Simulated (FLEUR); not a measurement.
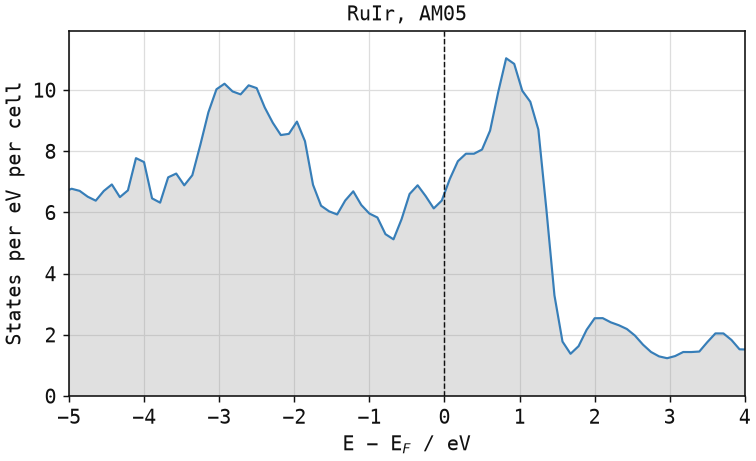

Density of states. Energies are counted from the Fermi level.

Structure: a slab of RuIr, 6 atoms in the cell.

Level of theory: AM05, all-electron, no spin polarisation, no spin-orbit coupling, 11×11×1 k mesh in the self-consistent step, Fermi-Dirac smearing of 0.05 eV; code FLEUR MaX-R8.1 (later development tree).

### Metal or insulator, and how many states lie at the Fermi level?

It is a metal. The density of states at the Fermi level is about 6.8 per eV and cell (mean within 0.25 eV), or 1.1 per atom.

The density of states comes from the program's own step for it, whose mesh and broadening can differ from those of the self-consistent step. Spin-orbit coupling is left out, which matters for Ir. The cell was derived from a database entry in an earlier step, so it needn't be the measured one.

The FLEUR run behind this (6 atoms in its input) took 9.9 min (wall time) on 4 MPI ranks of Arm Neoverse V1. Launch command: `inpgen -f crystal.txt -profile fastHighL; mpirun -n 4 fleur_MPI -pe_per_kpt 1; mpirun -n 4 fleur_MPI -pe_per_kpt 1 (dos)`. The host was shared with other jobs.
